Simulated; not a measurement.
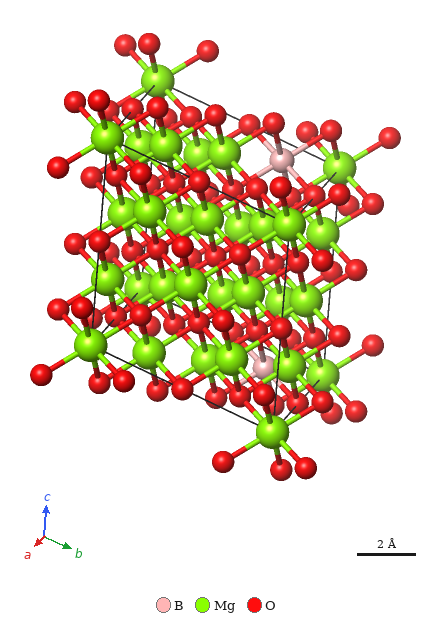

**Figure 1.** The structure (ball-and-stick view of the cell of the calculation, seen at an oblique angle; bonded neighbours outside the cell are drawn too). An atom can appear more than once, as a periodic image.

**Single-point calculation of Mg₁₅BO₁₆ (part 1 of 2)**

The run: single-point calculation of Mg₁₅BO₁₆ (defect cell, 32 atoms in the cell). Method and program: DFT, PBEsol, plane waves, PAW, spin-polarised.

The structure derives from a Materials Project entry. Figures and captions count atoms from 1; the log counts them from 0 in places.

## Log
```
Engine: dft, aarch64-unknown-linux-gnu
Pseudopotentials: kind: paw
Pseudopotential: B, paw, valence charge 3, recommended cutoff 420 eV (normal), B.paw
Pseudopotential: Mg, paw, valence charge 10, recommended cutoff 420 eV (normal), Mg.paw
Pseudopotential: O, paw, valence charge 6, recommended cutoff 420 eV (normal), O.paw
Functional definition: PBEsol
  exchange = pbesol_x
  correlation = pbesol_c
Crystal: 32 atoms, lattice volume = 299.335 Å³
Basis set: ecut = 420 eV, 5895 PW (Γ), exchange–correlation on 100×100×100 points (8 copies of the dense FFT grid, shifted against one another)
Bands: 185, of which v1, the nominal top of the filled ones, is band 125 counted from 1 (124 counted from 0)
Symmetry: 1 space group operations
Space group: P1 (ITA 1), of the structure as read, at distance tolerance 6.7e-5 Å
Magnetic group: BNS 1.1 (UNI 1), of the structure as read, at distance tolerance 6.7e-5 Å
k-points: 4 of 8 (time reversal used)
Non-local potential: B, projectors of the file, l = 0: 2, l = 1: 2, l = 2: 1
Non-local potential: Mg, projectors of the file, l = 0: 3, l = 1: 2, l = 2: 1
Non-local potential: O, projectors of the file, l = 0: 2, l = 1: 2, l = 2: 1
PAW form: soft (Blöchl's): semilocal exchange-correlation on the pseudo side does not see the compensation charge
PAW frozen core: B, regenerated for the run's functional, and the local potential with it (the file was generated under x = pbe(κ = 0.804, μ = 0.2195149727645171), c = pbe(β = 0.06672455060314922))
PAW frozen core: Mg, regenerated for the run's functional, and the local potential with it (the file was generated under x = pbe(κ = 0.804, μ = 0.2195149727645171), c = pbe(β = 0.06672455060314922))
PAW frozen core: O, regenerated for the run's functional, and the local potential with it (the file was generated under x = pbe(κ = 0.804, μ = 0.2195149727645171), c = pbe(β = 0.06672455060314922))
PAW one-centre angular grid: B, 110 points (default); XC on 64 Gauss nodes
PAW one-centre angular grid: Mg, 110 points (default); XC on 64 Gauss nodes
PAW one-centre angular grid: O, 110 points (default); XC on 64 Gauss nodes
Initial density: superposition of atomic densities (chi_scale 0.1, normalization cell, long waves kept (reshape's long-wave potential 0.19 eV rms))
Starting moments: Σ|m| = 55.001 μB on 32 of 32 sites
Initial wavefunctions: pseudopotential atomic-orbital guess
Functional: x = pbesol(κ = 0.804, μ = 0.12345679012345678), c = pbesol(β = 0.046)
SCF iter   1: F=—  HF=-37800.202509 eV  |F-HF|=—  |Δ(HF+E_count)|=         —  Δρ=2.90e-1 (↑2.47e-1 ↓2.90e-1)  dr2=1.74e1  dr2_m=1.95e2  M=1.000 μB ∫|m|=5.059 μB  β_m=0.30  ethr=3.10e-3  ⟨swp⟩=7.5  Hψ=7013  notcnv=0  defer=96
preconditioner: auto → Resta (q_TF=auto, 2.646 Å⁻¹)  ε∞=2.9  [insulator: Δε(μ)=0.389 eV  Ē_g=17.540 eV  σ=0.020 eV  W_gap=1.00  n_scr=86 (ndim 8)  ℏωp=24.4 eV  f_vac=0.000  D(μ)=0.00/eV (n_scr^D=0)  ε∞_Penn≈2.9]
spin=Collinear: Resta preconditioning applied to the charge; magnetization (m = ρ↑ − ρ↓) channel mixes plain (no charge-response kernel on spin).
SCF iter   2: F=—  HF=-37822.536043 eV  |F-HF|=—  |Δ(HF+E_count)|=    2.23e1  Δρ=2.06e-1 (↑1.76e-1 ↓2.06e-1)  dr2=6.01e0  dr2_m=9.88e1  M=1.000 μB ∫|m|=4.221 μB  β_m=0.30  ethr=3.10e-3  ⟨swp⟩=2.0  Hψ=1953  notcnv=0  defer=239
SCF iter   3: F=—  HF=-37834.110329 eV  |F-HF|=—  |Δ(HF+E_count)|=    1.16e1  Δρ=1.40e-1 (↑1.31e-1 ↓1.40e-1)  dr2=7.05e-1  dr2_m=5.02e1  M=1.000 μB ∫|m|=3.576 μB  β_m=0.30  ethr=2.41e-3  ⟨swp⟩=3.2  Hψ=2794  notcnv=0  defer=239
SCF iter   4: F=—  HF=-37840.382292 eV  |F-HF|=—  |Δ(HF+E_count)|=    6.27e0  Δρ=9.68e-2 (↑9.68e-2 ↓9.66e-2)  dr2=1.37e-1  dr2_m=2.56e1  M=1.000 μB ∫|m|=2.978 μB  β_m=0.30  ethr=2.83e-4  ⟨swp⟩=2.9  Hψ=2758  notcnv=0  defer=240
SCF iter   5: F=—  HF=-37843.472161 eV  |F-HF|=—  |Δ(HF+E_count)|=    3.09e0  Δρ=6.96e-2 (↑6.96e-2 ↓6.88e-2)  dr2=4.68e-3  dr2_m=1.31e1  M=1.000 μB ∫|m|=2.531 μB  β_m=0.30  ethr=5.50e-5  ⟨swp⟩=3.4  Hψ=2469  notcnv=0  defer=240
SCF iter   6: F=—  HF=-37845.063329 eV  |F-HF|=—  |Δ(HF+E_count)|=    1.59e0  Δρ=4.98e-2 (↑4.98e-2 ↓4.95e-2)  dr2=2.48e-3  dr2_m=6.76e0  M=1.000 μB ∫|m|=2.197 μB  β_m=0.30  ethr=1.88e-6  ⟨swp⟩=2.4  Hψ=2830  notcnv=0  defer=240
SCF iter   7: F=—  HF=-37845.886195 eV  |F-HF|=—  |Δ(HF+E_count)|=   8.23e-1  Δρ=3.58e-2 (↑3.58e-2 ↓3.56e-2)  dr2=3.65e-4  dr2_m=3.50e0  M=1.000 μB ∫|m|=1.937 μB  β_m=0.30  ethr=9.96e-7  ⟨swp⟩=2.4  Hψ=2856  notcnv=0  defer=240
Mixer restart at iter 7: flushing history
spin-set hold released at iteration 7 (site moments contracting): the magnetisation degrees of freedom join the quasi-Newton model from the next iteration; the mixer history was flushed
SCF iter   8: F=—  HF=-37846.314800 eV  |F-HF|=—  |Δ(HF+E_count)|=   4.29e-1  Δρ=2.58e-2 (↑2.58e-2 ↓2.58e-2)  dr2=1.39e-4  dr2_m=1.83e0  M=1.000 μB ∫|m|=1.735 μB  β_m=0.65  ethr=1.46e-7  ⟨swp⟩=3.0  Hψ=3033  notcnv=0  defer=240
SCF iter   9: F=—  HF=-37846.801617 eV  |F-HF|=—  |Δ(HF+E_count)|=   4.87e-1  Δρ=1.93e-3 (↑1.93e-3 ↓1.45e-3)  dr2=6.74e-4  dr2_m=7.80e-3  M=1.000 μB ∫|m|=1.149 μB  β_m=0.82  ethr=5.60e-8  ⟨swp⟩=4.4  Hψ=4262  notcnv=0  defer=240
SCF iter  10: F=—  HF=-37846.806538 eV  |F-HF|=—  |Δ(HF+E_count)|=   4.92e-3  Δρ=9.35e-4 (↑3.63e-4 ↓9.35e-4)  dr2=1.04e-3  dr2_m=1.06e-3  M=1.000 μB ∫|m|=1.082 μB  β_m=0.91  ethr=5.60e-8  ⟨swp⟩=2.5  Hψ=2777  notcnv=0  defer=240
SCF iter  11: F=—  HF=-37846.807543 eV  |F-HF|=—  |Δ(HF+E_count)|=   1.00e-3  Δρ=6.16e-4 (↑6.16e-4 ↓3.91e-4)  dr2=2.22e-3  dr2_m=5.05e-5  M=1.000 μB ∫|m|=1.059 μB  β_m=0.72  ethr=5.60e-8  ⟨swp⟩=3.0  Hψ=2387  notcnv=0  defer=240
SCF iter  12: F=—  HF=-37846.806996 eV  |F-HF|=—  |Δ(HF+E_count)|=   5.47e-4  Δρ=2.89e-5 (↑2.89e-5 ↓1.73e-5)  dr2=3.46e-6  dr2_m=4.94e-7  M=1.000 μB ∫|m|=1.056 μB  β_m=0.72  ethr=5.60e-8  ⟨swp⟩=2.8  Hψ=1941  notcnv=0  defer=240
SCF iter  13: F=—  HF=-37846.806708 eV  |F-HF|=—  |Δ(HF+E_count)|=   2.87e-4  Δρ=1.28e-5 (↑7.11e-6 ↓1.28e-5)  dr2=5.90e-7  dr2_m=1.09e-7  M=1.000 μB ∫|m|=1.056 μB  β_m=0.74  ethr=1.39e-9  ⟨swp⟩=2.0  Hψ=1936  notcnv=0  defer=240
SCF iter  14: F=—  HF=-37846.806708 eV  |F-HF|=—  |Δ(HF+E_count)|=   4.38e-9  Δρ=5.72e-6 (↑3.33e-6 ↓5.72e-6)  dr2=1.17e-7  dr2_m=2.16e-8  M=1.000 μB ∫|m|=1.056 μB  β_m=0.65  ethr=2.37e-10  ⟨swp⟩=2.0  Hψ=1623  notcnv=0  defer=240
iter 15 did not close the SCF: its close was put off for a magnetic moment that had not settled (scf_convergence_deferred on its scf_iter line)
SCF iter  15: F=-37846.806708 eV  HF=-37846.806708 eV  |F-HF|=1.71e-9  |Δ(HF+E_count)|=   6.72e-9  Δρ=1.44e-6 (↑7.18e-7 ↓1.44e-6)  dr2=4.15e-9  dr2_m=2.16e-9  M=1.000 μB ∫|m|=1.056 μB  β_m=0.76  ethr=4.02e-11  ⟨swp⟩=11.4  Hψ=6556  notcnv=0
SCF iter  16: F=-37846.806708 eV  HF=-37846.806708 eV  |F-HF|=7.28e-12  |Δ(HF+E_count)|=   1.16e-9  Δρ=3.26e-7 (↑1.65e-7 ↓3.26e-7)  dr2=1.39e-10  dr2_m=1.38e-10  M=1.000 μB ∫|m|=1.056 μB  ethr=1.67e-12  ⟨swp⟩=1.0  Hψ=3502  notcnv=0
SCF 1 converged in 16 iterations: F = -37846.806708 eV  dr2 = 1.39e-10
  greatest PAW one-centre occupation: 1.000 electrons in one spin orbital (limit 2), on the Mg atom at site 8 (counted from 0), in its partial waves of l = 0
```

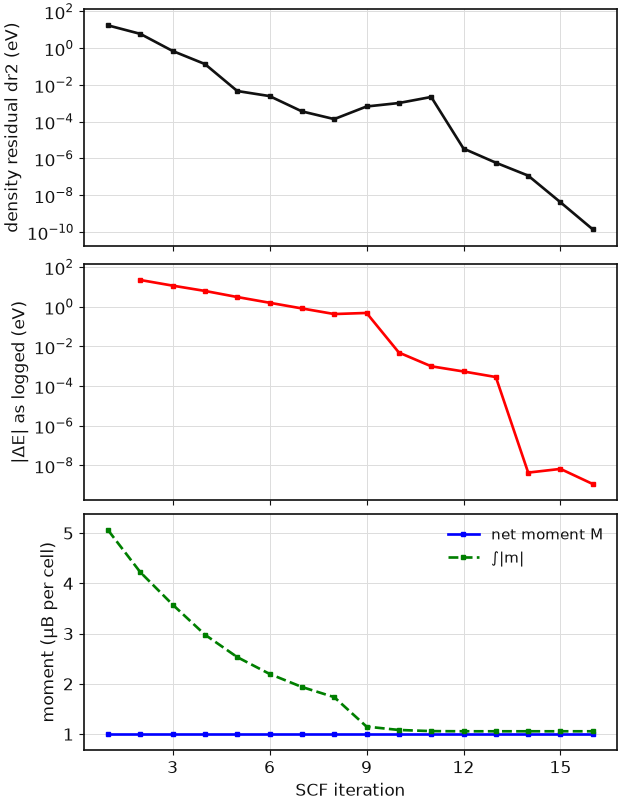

**Figure 2.** Convergence of the self-consistent field: density residual dr2, size of the energy change and magnetic moment against the SCF iteration. The residual falls unevenly and jumps up by a factor of two or more 2 times on the way down. The net moment stays at 1.0 μB per cell.

```
SCF converged after 16 iterations
Magnetization: 1.0000 μB (125.0000 up, 124.0000 down)
Absolute magnetization: 1.0562 μB (∫|ρ↑−ρ↓|, with the PAW one-centre terms)
Spin contamination: 0.0034 ħ² per cell (⟨S²⟩ above its minimum at these occupations)
Per-site moments (μB) at R_I (Å): [(0.3949518444480748, 0.8585483375687291), (-0.00026765394472976406, 0.8633272975563705), (-0.0002676882993453658, 0.8633272975563705), (0.006188606472082997, 0.869147070515625), (-0.00026766391202397166, 0.8633272975563705), (-0.00026764928797116787, 0.8633272975563705), (-0.0002676822625361557, 0.8633272975563702), (0.006188596756443157, 0.869147070515625), (-0.00026768620687272305, 0.8633272975563707), (-0.00026766652926723416, 0.8633272975563709), (-0.000267664718780121, 0.8633272975563699), (0.006188629425702831, 0.8691470705156251), (-0.00026765443623272126, 0.8633272975563709), (-0.00026766489969908095, 0.8633272975563699), (-0.0002676529461529537, 0.8633272975563709), (-0.0002676575603283503, 0.8633272975563705), (0.05978396048927744, 0.8585483375687296), (0.0597841713892218, 0.8585483375687291), (0.005518857954722663, 0.8691470705156251), (0.005518747630185885, 0.869147070515625), (-3.511482287863955e-5, 0.8691862149554929), (0.005518656283107382, 0.8691470705156251), (0.005518723589708364, 0.869147070515625), (0.0055187798887878035, 0.8691470705156251), (0.05978414113587108, 0.8585483375687294), (-3.505444794907208e-5, 0.8691862149554924), (0.05978402290001418, 0.8585483375687292), (0.05978398781270259, 0.8585483375687292), (0.005518745618662713, 0.869147070515625), (-3.505552008167843e-5, 0.8691862149554929), (0.059784020887478445, 0.8585483375687292), (-3.510924330516906e-5, 0.8691862149554929)]
Free energy (F): -37846.806708 eV
Harris-Foulkes:  -37846.806708 eV  (|F-HF|=7.28e-12)
Internal energy: -37846.806708 eV  (E = F + TS)
E sigma→0 (E₀):  -37846.806708 eV
Fermi energy:    11.373555 eV
--- Per-component energies (eV) ---
  E_band       = -4423.294510
  E_kinetic    = 4028.983427
  E_local      = -24745.803069  (includes V_loc(G=0)·N_el)
  E_nonlocal   = 2219.147090
  E_hartree    = 8582.082650
  E_xc         = -1658.530902
  E_vxc        = -2133.507889  (∫ρ·V_xc dr)
  E_paw        = -6722.649109  (= ΣΔE_a)
  E_vpaw       = -956.318842  (= ΣTr[D̂ρ^β])
  E_aug_tail   = 0.039997  (compensation charges beyond the density's cutoff)
  E_ewald      = -19551.539045
  E_core_change = 1.462251  (= ΣΔE_core)
  E_smearing   = -0.000000  (= −TS)
  E_closure    = -0.000000  (closes the sum)
  Σ components = -37846.806708   (vs F -37846.806708, Δ=0.00e0)
--- Forces (eV/Å), atoms counted from 1 ---
  atom   1  B     -0.00000014    -0.00000012    -0.00000025
  atom   2  Mg     0.00231903     0.00000060     0.00231790
  atom   3  Mg    -0.00231799     0.00231775     0.00000055
  atom   4  Mg     0.00000007    -0.00000004    -0.00000019
  atom   5  Mg     0.00000006     0.00231871     0.00231775
  atom   6  Mg    -0.00231896    -0.00000060    -0.00231798
  atom   7  Mg    -0.00231779    -0.00231776    -0.00000061
  atom   8  Mg    -0.00000005    -0.00000030    -0.00000010
  atom   9  Mg     0.00231894    -0.00000056    -0.00231788
  atom  10  Mg     0.00000003    -0.00231872     0.00231802
  atom  11  Mg     0.00231779    -0.00231778    -0.00000055
  atom  12  Mg    -0.00000006     0.00000032     0.00000020
  atom  13  Mg    -0.00231904     0.00000056     0.00231798
  atom  14  Mg    -0.00000001     0.00231893    -0.00231773
  atom  15  Mg     0.00231800     0.00231777     0.00000062
  atom  16  Mg    -0.00000005    -0.00231898    -0.00231807
  atom  17  O      0.00552344     0.00000003     0.00000002
  atom  18  O      0.00000002     0.00000024    -0.00552471
  atom  19  O     -0.00000011    -0.00000024     0.00000036
  atom  20  O      0.00000015    -0.00000006    -0.00000014
  atom  21  O     -0.00000013    -0.00000012    -0.00000001
  atom  22  O      0.00000008    -0.00000023     0.00000008
  atom  23  O     -0.00000005     0.00000023    -0.00000028
  atom  24  O     -0.00000015    -0.00000012    -0.00000005
  atom  25  O     -0.00000010    -0.00000035     0.00552482
  atom  26  O      0.00000003     0.00000013     0.00000017
  atom  27  O      0.00000005     0.00552364    -0.00000033
  atom  28  O     -0.00552343     0.00000010     0.00000014
  atom  29  O     -0.00000002     0.00000040    -0.00000009
  atom  30  O     -0.00000004     0.00000005     0.00000001
  atom  31  O      0.00000013    -0.00552353     0.00000027
  atom  32  O      0.00000013    -0.00000006    -0.00000017
  max |Σ_I F_I| component: 2.41e-7 eV/Å
--- Band table (eV; the first three rows and the last of 8) ---
  k-point 0 ↑: bands = ["-64.2233", "-64.2233", "-64.2233", "-64.0803", "-64.0799", "-64.0799", "-64.0799", "-64.0758", "-64.0758", "-64.0758", "-64.0754", "-64.0754", "-64.0754", "-64.0754", "-64.0754", "-31.2055", "-31.2055", "-31.2006", "-31.1775", "-31.1775", "-31.1775", "-31.1737", "-31.1737", "-31.1737", "-31.0710", "-31.0710", "-31.0710", "-31.0700", "-31.0494", "-31.0494", "-31.0464", "-31.0464", "-31.0464", "-31.0464", "-31.0464", "-31.0464", "-31.0418", "-31.0418", "-31.0418", "-31.0394",
      "-31.0342", "-31.0342", "-31.0342", "-31.0306", "-31.0306", "-31.0306", "-31.0275", "-31.0275", "-31.0237", "-31.0179", "-31.0179", "-31.0179", "-31.0101", "-31.0101", "-31.0101", "-31.0089", "-31.0089", "-31.0086", "-31.0086", "-31.0086", "-9.0220", "-8.8348", "-8.8348", "-8.8348", "-8.1062", "-8.1062", "-8.1062", "-8.0867", "-8.0867", "-8.0194", "-7.9515", "-7.9515", "-7.9515", "-7.9452", "-7.9452", "-7.9452", "2.0901", "3.6022", "3.6022", "3.6022",
      "3.9092", "3.9092", "3.9092", "3.9395", "3.9395", "3.9395", "3.9420", "3.9420", "4.8092", "5.0448", "5.0448", "5.0448", "5.5108", "5.5108", "5.5108", "5.7404", "5.7934", "5.7934", "5.7934", "5.8477", "5.8477", "5.8477", "5.8505", "5.8505", "6.5672", "6.5672", "6.5672", "6.6784", "6.6784", "6.6784", "6.7377", "6.7377", "6.7377", "6.7574", "6.7574", "6.7886", "7.3307", "7.3307", "7.3307", "7.4144",
      "7.4144", "7.4144", "7.4401", "7.4401", "11.0359", "13.6497", "13.6497", "13.6497", "15.3206", "15.3206", "15.3206", "15.5025", "17.2594", "17.2594", "17.2642", "17.2642", "17.2642", "17.3968", "17.3968", "17.3968", "17.7882", "18.4045", "18.4045", "18.4045", "19.1246", "19.1246", "19.1246", "19.1607", "19.1607", "19.1607", "19.2256", "19.2256", "19.4011", "19.4011", "19.4011", "19.9276", "20.2957", "20.3044", "20.3044", "20.3044",
      "20.8893", "20.8893", "20.8893", "20.9523", "20.9523", "20.9523", "20.9609", "20.9609", "22.0258", "22.0258", "22.0258", "24.2749", "24.2749", "24.3411", "24.3411", "24.3411", "24.6116", "24.6116", "24.6116", "25.1713", "25.1713", "25.2710", "25.2710", "25.2710", "25.3012"]
```

Cost: the run behind this (32 atoms in its input) took 16 s on 8 threads of Arm Neoverse V1, with a peak memory of 2.1 GiB. Command: `dft run input.yaml --threads 8 --pin off --max-ram 16384MiB --backend cpu --events-out ev --progress --plain --runs-dir out`. The host was shared with other jobs. The program was a development build.
